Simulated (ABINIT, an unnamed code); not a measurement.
## Quasiparticle gap of GeAs (P-1) in ABINIT

Aim: the G0W0 gap of GeAs (P-1) on LDA, step by step.

Method: LDA and many-body steps on it, plane waves, in ABINIT 10.8.3.

## 1. Starting point

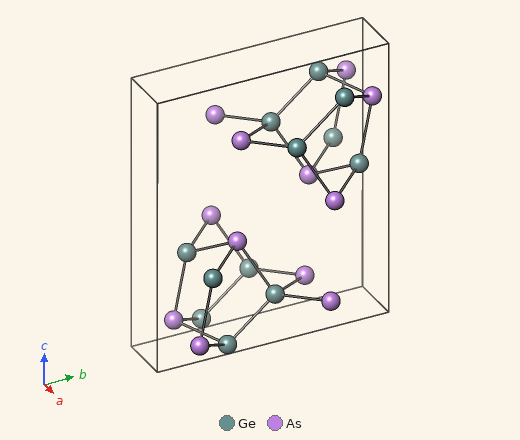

The cell as given, slightly off an axis (germanium teal, arsenic purple). 2×1×1 cells are drawn.

Structure file:

```cif
data_structure
_symmetry_space_group_name_H-M 'P-1'
_symmetry_Int_Tables_number 2
_cell_length_a 3.7876
_cell_length_b 8.4685
_cell_length_c 9.8231
_cell_angle_alpha 75.128
_cell_angle_beta 89.974
_cell_angle_gamma 77.118
_cell_volume 296.32
loop_
_atom_site_label
_atom_site_type_symbol
_atom_site_symmetry_multiplicity
_atom_site_Wyckoff_symbol
_atom_site_fract_x
_atom_site_fract_y
_atom_site_fract_z
_atom_site_occupancy
Ge1 Ge 2 i 0.26012 0.47968 0.20910 1
Ge2 Ge 2 i 0.36822 0.26157 0.08083 1
Ge3 Ge 2 i 0.93181 0.13502 0.40941 1
As1 As 2 i 0.66232 0.67574 0.17752 1
As2 As 2 i 0.96077 0.07493 0.17438 1
As3 As 2 i 0.34634 0.30657 0.45300 1
```

The cell and positions are those that the Materials Project relaxed with its own functionals (PBE, PBE+U or r2SCAN), kept fixed.

## 2. Ground state

This step: ABINIT 10.8.3; DFT, LDA, plane waves, norm-conserving pseudopotentials.

The ground-state density comes first.

File run.abi:

```
acell 3*1.0 Angstrom
rprim 
  3.787645495100 0.000000000000 -0.000000000000
  1.887995809900 8.255330225300 -0.000000000000
  0.004395107100 2.585359064700 9.476720367000
ntypat 2
znucl 32 33
natom 12
typat 1 1 1 1 1 1 2 2 2 2 2 2
xred 
  0.260120580000 0.479682530000 0.209101050000
  0.739879420000 0.520317470000 0.790898950000
  0.368224670000 0.261565110000 0.080830180000
  0.631775330000 0.738434890000 0.919169820000
  0.931813580000 0.135015620000 0.409409910000
  0.068186420000 0.864984380000 0.590590090000
  0.662321930000 0.675741020000 0.177518430000
  0.337678070000 0.324258980000 0.822481570000
  0.960767890000 0.074929880000 0.174375210000
  0.039232110000 0.925070120000 0.825624790000
  0.346341840000 0.306570800000 0.453004340000
  0.653658160000 0.693429200000 0.546995660000
pp_dirpath "pseudos"
pseudos "Ge.upf, As.upf"
ecut 56
ngkpt 4 2 2
nshiftk 1
shiftk 0 0 0
kptopt 1
chksymbreak 0
nband 145
occopt 1
tolvrs 1e-08
nstep 60
prtwf 0
optforces 0
optstress 0
indata_prefix "in"
outdata_prefix "out"
tmpdata_prefix "tmp"
```

Command:

```bash
> OMP_NUM_THREADS=1 mpirun -n 4 abinit run.abi > log
```

Numbers of over 12 decimals in the logs are rounded to 6 here.

Output:

```text
.Version 10.8.3 of ABINIT. v10.8.2 released Aug 2026.

 Symmetries : space group P-1 (#  2); Bravais aP (primitive triclinic)
================================================================================
 Values of the parameters that define the memory need of the present run
     intxc =       0    ionmov =       0      iscf =       7    lmnmax =       6
     lnmax =       6     mgfft =     128  mpssoang =       3    mqgrid =    6033
     natom =      12  nloc_mem =       1    nspden =       1   nspinor =       1
    nsppol =       1      nsym =       2    n1xccc =    2501    ntypat =       2
    occopt =       1   xclevel =       1
-    mband =         145        mffmem =           1         mkmem =           3
       mpw =       40035          nfft =      691200          nkpt =          12
================================================================================
  Rough estimation (10% accuracy) of disk space for files :
================================================================================

--------------------------------------------------------------------------------
------------- Echo of variables that govern the present computation ------------
--------------------------------------------------------------------------------
 -outvars: echo values of preprocessed input variables --------
            acell      1.8897261259E+00  1.8897261259E+00  1.8897261259E+00 Bohr

      chksymbreak           0
             ecut      5.60000000E+01 Hartree
-          fftalg         312

              ixc       -1012
              kpt      0.00000000E+00  0.00000000E+00  0.00000000E+00
                       2.50000000E-01  0.00000000E+00  0.00000000E+00
                       5.00000000E-01  0.00000000E+00  0.00000000E+00
                       0.00000000E+00  5.00000000E-01  0.00000000E+00
                       2.50000000E-01  5.00000000E-01  0.00000000E+00
                       5.00000000E-01  5.00000000E-01  0.00000000E+00
                       0.00000000E+00  0.00000000E+00  5.00000000E-01
                       2.50000000E-01  0.00000000E+00  5.00000000E-01
                       5.00000000E-01  0.00000000E+00  5.00000000E-01
                       0.00000000E+00  5.00000000E-01  5.00000000E-01
                       2.50000000E-01  5.00000000E-01  5.00000000E-01
[...]
kptrlatt        4    0    0      0    2    0      0    0    2
          kptrlen      2.86304506E+01
P           mkmem           3
            natom          12
            nband         145
            ngfft          50     108     128
             nkpt          12
            nstep          60
             nsym           2
           ntypat           2
              occ      2.000000  2.000000  2.000000  2.000000  2.000000  2.000000
                       2.000000  2.000000  2.000000  2.000000  2.000000  2.000000
                       2.000000  2.000000  2.000000  2.000000  2.000000  2.000000
                       2.000000  2.000000  2.000000  2.000000  2.000000  2.000000
                       2.000000  2.000000  2.000000  2.000000  2.000000  2.000000
                       2.000000  2.000000  2.000000  2.000000  2.000000  2.000000
                       2.000000  2.000000  2.000000  2.000000  2.000000  2.000000
                       2.000000  2.000000  2.000000  2.000000  2.000000  2.000000
                       2.000000  2.000000  2.000000  2.000000  2.000000  2.000000
   [... 14 further rows ...]
                       0.000000  0.000000  0.000000  0.000000  0.000000  0.000000
                       0.000000
        optforces           0
        optstress           0
            prtwf           0
            rprim      3.7876454951E+00  0.0000000000E+00 -0.0000000000E+00
[...]
spgroup           2

           tolvrs      1.00000000E-08

             xred      2.6012058000E-01  4.7968253000E-01  2.0910105000E-01
[...]
znucl       32.00000   33.00000

================================================================================

 chkinp: Checking input parameters for consistency.

================================================================================
== DATASET  1 ==================================================================
-   mpi_nproc: 4, omp_nthreads: 1 (-1 if OMP is not activated)

--- !DatasetInfo
iteration_state: {dtset: 1, }
dimensions: {natom: 12, nkpt: 12, mband: 145, nsppol: 1, nspinor: 1, nspden: 1, mpw: 40035, }
cutoff_energies: {ecut:  56.0, pawecutdg:  -1.0, }
electrons: {nelect:   2.70000000E+02, charge:   0.00000000E+00, occopt:   1.00000000E+00, tsmear:   1.00000000E-02, }

 Real(R)+Recip(G) space primitive vectors, cartesian coordinates (Bohr,Bohr^-1):
 R(1)=  7.1576126  0.0000000  0.0000000  G(1)=  0.1397114 -0.0319520  0.0086521
 R(2)=  3.5677950 15.6003132  0.0000000  G(2)=  0.0000000  0.0641013 -0.0174876
 R(3)=  0.0083055  4.8856206 17.9084061  G(3)=  0.0000000  0.0000000  0.0558397
 Unit cell volume ucvol=  1.9996705E+03 bohr^3
 Angles (23,13,12)=  7.51275206E+01  8.99743643E+01  7.71179860E+01 degrees

 getcut: wavevector=  0.0000  0.0000  0.0000  ngfft=  50 108 128
         ecut(hartree)=     56.000   => boxcut(ratio)=   2.00364

--- Pseudopotential description ------------------------------------------------
- Ge Generated using ONCVPSP code by D. R. Hamann
[...]
ETOT  8  -3526.6372337199    -2.552E-02 1.411E-03 8.959E+00
 ETOT  9  -3526.6378046704    -5.710E-04 4.700E-04 3.437E-01
 ETOT 10  -3526.6378296592    -2.499E-05 3.563E-04 6.543E-03
 ETOT 11  -3526.6378298715    -2.123E-07 2.055E-04 1.977E-04
 ETOT 12  -3526.6378298996    -2.814E-08 2.767E-04 1.382E-05
 ETOT 13  -3526.6378299002    -6.285E-10 1.250E-04 1.685E-06
 ETOT 14  -3526.6378299002     1.501E-11 1.656E-04 2.993E-07
 ETOT 15  -3526.6378299001     1.514E-10 6.435E-05 1.406E-08
 ETOT 16  -3526.6378299001    -7.594E-11 8.287E-05 4.615E-09

 At SCF step   16       vres2   =  4.61E-09 < tolvrs=  1.00E-08 =>converged.

--- !ResultsGS
iteration_state: {dtset: 1, }
comment   : Summary of ground state results
lattice_vectors:
- [  7.1576126,   0.0000000,  -0.0000000, ]
- [  3.5677950,  15.6003132,  -0.0000000, ]
- [  0.0083055,   4.8856206,  17.9084061, ]
lattice_lengths: [   7.15761,   16.00309,   18.56288, ]
lattice_angles: [ 75.128,  89.974,  77.118, ] # degrees, (23, 13, 12)
lattice_volume:   1.9996705E+03
convergence: {deltae: -7.594E-11, res2:  4.615E-09, residm:  8.287E-05, diffor:  0.000E+00, }
etotal    :  -3.52663783E+03
entropy   :   0.00000000E+00
fermie    :   1.84898850E-01
cartesian_stress_tensor: null
pressure_GPa: null
xred      :
- [  2.6012E-01,   4.7968E-01,   2.0910E-01, Ge]
- [  7.3988E-01,   5.2032E-01,   7.9090E-01, Ge]
- [  3.6822E-01,   2.6157E-01,   8.0830E-02, Ge]
- [  6.3178E-01,   7.3843E-01,   9.1917E-01, Ge]
- [  9.3181E-01,   1.3502E-01,   4.0941E-01, Ge]
- [  6.8186E-02,   8.6498E-01,   5.9059E-01, Ge]
- [  6.6232E-01,   6.7574E-01,   1.7752E-01, As]
- [  3.3768E-01,   3.2426E-01,   8.2248E-01, As]
- [  9.6077E-01,   7.4930E-02,   1.7438E-01, As]
- [  3.9232E-02,   9.2507E-01,   8.2562E-01, As]
- [  3.4634E-01,   3.0657E-01,   4.5300E-01, As]
- [  6.5366E-01,   6.9343E-01,   5.4700E-01, As]
cartesian_forces: null
force_length_stats: {min: null, max: null, mean: null, }

 Integrated electronic density in atomic spheres:
 ------------------------------------------------
 Atom  Sphere_radius  Integrated_density
[...]
================================================================================

 ----iterations are completed or convergence reached----

 Mean square residual over all n,k,spin=   80.365E-09; max=  82.873E-06
 reduced coordinates (array xred) for   12 atoms
[...]
0.337678070000      0.324258980000      0.822481570000
       0.960767890000      0.074929880000      0.174375210000
       0.039232110000      0.925070120000      0.825624790000
       0.346341840000      0.306570800000      0.453004340000
       0.653658160000      0.693429200000      0.546995660000
 rms dE/dt=  0.0000E+00; max dE/dt=  0.0000E+00; dE/dt below (all hartree)
    1       0.000000000000      0.000000000000      0.000000000000
    2       0.000000000000      0.000000000000      0.000000000000
    3       0.000000000000      0.000000000000      0.000000000000
    4       0.000000000000      0.000000000000      0.000000000000
    5       0.000000000000      0.000000000000      0.000000000000
    6       0.000000000000      0.000000000000      0.000000000000
    7       0.000000000000      0.000000000000      0.000000000000
    8       0.000000000000      0.000000000000      0.000000000000
    9       0.000000000000      0.000000000000      0.000000000000
   10       0.000000000000      0.000000000000      0.000000000000
[...]
cartesian coordinates (angstrom) at end:
[...]
8      1.894819     4.803275     7.794428
    9      3.781282     1.069393     1.652505
   10      1.898755     9.771296     7.824215
   11      1.892615     3.702022     4.292995
   12      3.787421     7.138667     5.183725
 length scales=  1.889726125908  1.889726125908  1.889726125908 bohr
              =  1.000000000000  1.000000000000  1.000000000000 angstroms
 prteigrs : about to open file out_EIG
 Fermi (or HOMO) energy (hartree) =   0.18490   Average Vxc (hartree)=  -0.36976
 Eigenvalues (hartree) for nkpt=  12  k points:
 kpt#   1, nband=145, wtk=  0.06250, kpt=  0.0000  0.0000  0.0000 (reduced coord)
  -6.58457   -6.58457   -6.58089   -6.58089   -6.58087   -6.58087   -5.80212   -5.80212
  -5.80210   -5.80210   -5.80075   -5.80073   -4.52462   -4.52462   -4.52417   -4.52417
  -4.52275   -4.52275   -4.52071   -4.52071   -4.52055   -4.52055   -4.52051   -4.52051
  -4.52042   -4.52042   -4.51938   -4.51938   -4.51918   -4.51918   -3.87846   -3.87846
  -3.87829   -3.87829   -3.87808   -3.87808   -3.87797   -3.87797   -3.87794   -3.87794
  -3.87769   -3.87769   -3.87699   -3.87697   -3.87671   -3.87669   -3.87651   -3.87624
  -1.12636   -1.12636   -1.12620   -1.12620   -1.12477   -1.12477   -1.12446   -1.12446
  -1.12395   -1.12395   -1.12240   -1.12238   -1.12228   -1.12227   -1.12217   -1.12217
  -1.12216   -1.12216   -1.12109   -1.12108   -1.12106   -1.12106   -1.12089   -1.12088
  -1.12087   -1.12087   -1.12056   -1.12056   -1.12032   -1.12031   -0.72997   -0.72981
[...]
-0.72186   -0.72172   -0.72150   -0.72012   -0.31143   -0.28252   -0.27057   -0.26060
  -0.24320   -0.23044   -0.13044   -0.12922   -0.09452   -0.06318   -0.03107    0.00234
   0.04649    0.06508    0.08170    0.08669    0.09040    0.09934    0.10504    0.11410
   0.12842    0.12875    0.13603    0.13882    0.14158    0.14303    0.14842    0.21507
   0.23005    0.25050    0.25325    0.26074    0.26564    0.28600    0.28719    0.29298
   0.31583
 prteigrs : prtvol=0 or 1, do not print more k-points.

--- !EnergyTerms
iteration_state     : {dtset: 1, }
comment             : Components of total free energy in Hartree
kinetic             :  1.61741036363584E+03
hartree             :  1.59669781397145E+03
xc                  : -3.48438351390120E+02
Ewald energy        : -1.43484316052240E+03
psp_core            :  3.83541295193981E+01
local_psp           : -4.10852806401137E+03
non_local_psp       : -8.87290561102947E+02
total_energy        : -3.52663782990015E+03
total_energy_eV     : -9.59647041391011E+04
band_energy         : -5.63180756427608E+02

== END DATASET(S) ==============================================================
================================================================================

 -outvars: echo values of variables after computation  --------
           etotal     -3.5266378299E+03
            nband         145
             nkpt          12
          spgroup           2
 [... the other variables as echoed above ...]

 Calculation completed.
```

Elapsed: 20 min, on 4 MPI ranks of Arm Neoverse V2, shared host; peak memory 1.8 GiB.

Numbers from this step:

```yaml
total_energy: -95964.7041 eV
gap: 0.4536 eV
k_of_the_valence_top: 0, 0.5, 0.5
k_of_the_conduction_bottom: 0, 0.5, 0.5
least_direct_gap: 0.4536 eV
```

The gap is direct, at (0.000, 0.500, 0.500).

## 3. Empty states on the mesh, 4×1×1 mesh, 327 bands

The sums over transitions need many empty states on a uniform mesh; this step solves for them.

Edit run.abi of step 2 so:

```diff
@@ -25,3 +25,3 @@
 ecut 56
-ngkpt 4 2 2
+ngkpt 4 1 1
 nshiftk 1
@@ -30,9 +30,10 @@
 chksymbreak 0
-nband 145
-occopt 1
-tolvrs 1e-08
+iscf -2
+irdden 1
+istwfk *1
+nband 327
+nbdbuf 28
+tolwfr 1e-09
 nstep 60
-prtwf 0
-optforces 0
-optstress 0
+prtvol 0
 indata_prefix "in"
```

Command:

```bash
> OMP_NUM_THREADS=1 mpirun -n 3 abinit run.abi > log
```

Output:

```text
.Version 10.8.3 of ABINIT. v10.8.2 released Aug 2026.

 Symmetries : space group P-1 (#  2); Bravais aP (primitive triclinic)
[... echo of the input left out ...]
== DATASET  1 ==================================================================
-   mpi_nproc: 3, omp_nthreads: 1 (-1 if OMP is not activated)

--- !DatasetInfo
iteration_state: {dtset: 1, }
dimensions: {natom: 12, nkpt: 3, mband: 327, nsppol: 1, nspinor: 1, nspden: 1, mpw: 40054, }
cutoff_energies: {ecut:  56.0, pawecutdg:  -1.0, }
electrons: {nelect:   2.70000000E+02, charge:   0.00000000E+00, occopt:   1.00000000E+00, tsmear:   1.00000000E-02, }

 Real(R)+Recip(G) space primitive vectors, cartesian coordinates (Bohr,Bohr^-1):
 R(1)=  7.1576126  0.0000000  0.0000000  G(1)=  0.1397114 -0.0319520  0.0086521
 R(2)=  3.5677950 15.6003132  0.0000000  G(2)=  0.0000000  0.0641013 -0.0174876
 R(3)=  0.0083055  4.8856206 17.9084061  G(3)=  0.0000000  0.0000000  0.0558397
 Unit cell volume ucvol=  1.9996705E+03 bohr^3
 Angles (23,13,12)=  7.51275206E+01  8.99743643E+01  7.71179860E+01 degrees

 getcut: wavevector=  0.0000  0.0000  0.0000  ngfft=  50 108 128
         ecut(hartree)=     56.000   => boxcut(ratio)=   2.00364

--- Pseudopotential description ------------------------------------------------
- Ge Generated using ONCVPSP code by D. R. Hamann
- 32.00000  22.00000  201201                  znucl, zion, pspdat
12 -1012 2 -1 1524                            pspcod,pspxc,lmax,lloc,mmax
     nproj     2     2     2
  pspatm : epsatm=   22.63792625
         --- l  ekb(1:nproj) -->
             0    4.429320   -1.757666
             1   -6.573850   -1.733216
             2  -11.359188   -4.036445
 pspatm: atomic psp has been read  and splines computed

- As Generated using ONCVPSP code by D. R. Hamann
- 33.00000  23.00000  180309                  znucl, zion, pspdat
12 -1012 2 -1 1326                            pspcod,pspxc,lmax,lloc,mmax
     nproj     2     2     2
  pspatm : epsatm=   24.70505022
         --- l  ekb(1:nproj) -->
[...]
pspatm: atomic psp has been read  and splines computed

--------------------------------------------------------------------------------

================================================================================
 prteigrs : about to open file out_EIG
 Non-SCF case, kpt    1 (  0.00000  0.00000  0.00000), residuals and eigenvalues=
  4.37E-10  5.69E-10  4.15E-10  4.96E-10  5.21E-10  4.95E-10  6.62E-10  6.86E-10
  6.23E-10  5.67E-10  4.85E-10  6.31E-10  1.59E-10  1.68E-10  1.56E-10  1.59E-10
  1.63E-10  2.06E-10  1.59E-10  1.88E-10  1.80E-10  1.66E-10  1.55E-10  1.51E-10
[...]
1.92E-05  2.67E-05  9.25E-05  3.17E-04  1.52E-04  1.88E-04  6.41E-04
 -6.5846E+00 -6.5846E+00 -6.5809E+00 -6.5809E+00 -6.5809E+00 -6.5809E+00
 -5.8021E+00 -5.8021E+00 -5.8021E+00 -5.8021E+00 -5.8008E+00 -5.8007E+00
 -4.5246E+00 -4.5246E+00 -4.5242E+00 -4.5242E+00 -4.5227E+00 -4.5227E+00
[...]
1.5065E+00  1.5113E+00  1.5178E+00  1.5207E+00  1.5208E+00  1.5332E+00
  1.5377E+00  1.5420E+00  1.5456E+00  1.5473E+00  1.5617E+00  1.5637E+00
[...]
prteigrs : prtvol=0 or 1, do not print more k-points.

--- !ResultsGS
iteration_state: {dtset: 1, }
comment   : Summary of ground state results
lattice_vectors:
- [  7.1576126,   0.0000000,  -0.0000000, ]
- [  3.5677950,  15.6003132,  -0.0000000, ]
- [  0.0083055,   4.8856206,  17.9084061, ]
lattice_lengths: [   7.15761,   16.00309,   18.56288, ]
lattice_angles: [ 75.128,  89.974,  77.118, ] # degrees, (23, 13, 12)
lattice_volume:   1.9996705E+03
convergence: {deltae:  0.000E+00, res2:  0.000E+00, residm:  9.997E-10, diffor:  0.000E+00, }
etotal    :  -3.52663783E+03
entropy   :   0.00000000E+00
fermie    :   1.84898850E-01
cartesian_stress_tensor: null
pressure_GPa: null
xred      :
- [  2.6012E-01,   4.7968E-01,   2.0910E-01, Ge]
- [  7.3988E-01,   5.2032E-01,   7.9090E-01, Ge]
- [  3.6822E-01,   2.6157E-01,   8.0830E-02, Ge]
- [  6.3178E-01,   7.3843E-01,   9.1917E-01, Ge]
- [  9.3181E-01,   1.3502E-01,   4.0941E-01, Ge]
- [  6.8186E-02,   8.6498E-01,   5.9059E-01, Ge]
- [  6.6232E-01,   6.7574E-01,   1.7752E-01, As]
- [  3.3768E-01,   3.2426E-01,   8.2248E-01, As]
- [  9.6077E-01,   7.4930E-02,   1.7438E-01, As]
- [  3.9232E-02,   9.2507E-01,   8.2562E-01, As]
- [  3.4634E-01,   3.0657E-01,   4.5300E-01, As]
- [  6.5366E-01,   6.9343E-01,   5.4700E-01, As]
cartesian_forces: null
force_length_stats: {min: null, max: null, mean: null, }

 Integrated electronic density in atomic spheres:
 ------------------------------------------------
 Atom  Sphere_radius  Integrated_density
[...]
================================================================================

 ----iterations are completed or convergence reached----

 Mean square residual over all n,k,spin=   44.780E-11; max=  99.973E-11
 reduced coordinates (array xred) for   12 atoms
[...]
0.346341840000      0.306570800000      0.453004340000
       0.653658160000      0.693429200000      0.546995660000

 cartesian coordinates (angstrom) at end:
    1      1.891802     4.500539     1.981592
    2      3.788234     6.340150     7.495128
    3      1.888894     2.368281     0.766005
[...]
11      1.892615     3.702022     4.292995
   12      3.787421     7.138667     5.183725
 length scales=  1.889726125908  1.889726125908  1.889726125908 bohr
              =  1.000000000000  1.000000000000  1.000000000000 angstroms
 prteigrs : about to open file out_EIG
 Eigenvalues (hartree) for nkpt=   3  k points:
 kpt#   1, nband=327, wtk=  0.25000, kpt=  0.0000  0.0000  0.0000 (reduced coord)
[...]
1.46195    1.46383    1.46515    1.47317    1.48429    1.49840    1.50172    1.50497
   1.50648    1.51129    1.51776    1.52067    1.52082    1.53317    1.53766    1.54197
   1.54557    1.54727    1.56166    1.56368    1.56551    1.56686    1.57494
 prteigrs : prtvol=0 or 1, do not print more k-points.

== END DATASET(S) ==============================================================
================================================================================

 -outvars: echo values of variables after computation  --------
            nband         327
             nkpt           3
          spgroup           2
 [... the other variables as echoed above ...]

 Calculation completed.
```

Elapsed: 11 min, on 3 MPI ranks; peak memory 1.2 GiB.

This step gave:

```
gap                                                           : 1.795 eV
k of the valence top                                          : 0.25, 0, 0
k of the conduction bottom                                    : 0, 0, 0
least direct gap                                              : 1.814 eV
k points computed                                             : 3
lowest point of the top converged band, above the valence top : 33.61 eV
```

On this mesh the gap is 1.795 eV. The earlier step found 0.454 eV, so this mesh misses an edge.

[end of part 1 of 2]

[Paths, hosts, dates, memory and timing lines, banners, echoed tables and standing remarks are left out of the program output.]

[Logs are printed without paths, hosts, clocks, repeated set-up lines and the standing remarks that a program may print on its own settings, such as how far it seeks lower states.]

[Runs of the session that timed out or met a known fault of the program may be left out.]

[Hosts, paths, dates, database ids (printed as entryN), source tags and the programs' standing remarks are cut or masked in the printed files.]

[G0W0 gaps are taken among the corrected bands and points alone; a level outside them can change the order at an edge.]

[Where the unnamed code stands beside ABINIT at settings called matched, ABINIT's density can come from a denser mesh and the files from another edition; pairs whose starting gaps differed by over 0.03 eV were left out, so agreement reads better than it is.]
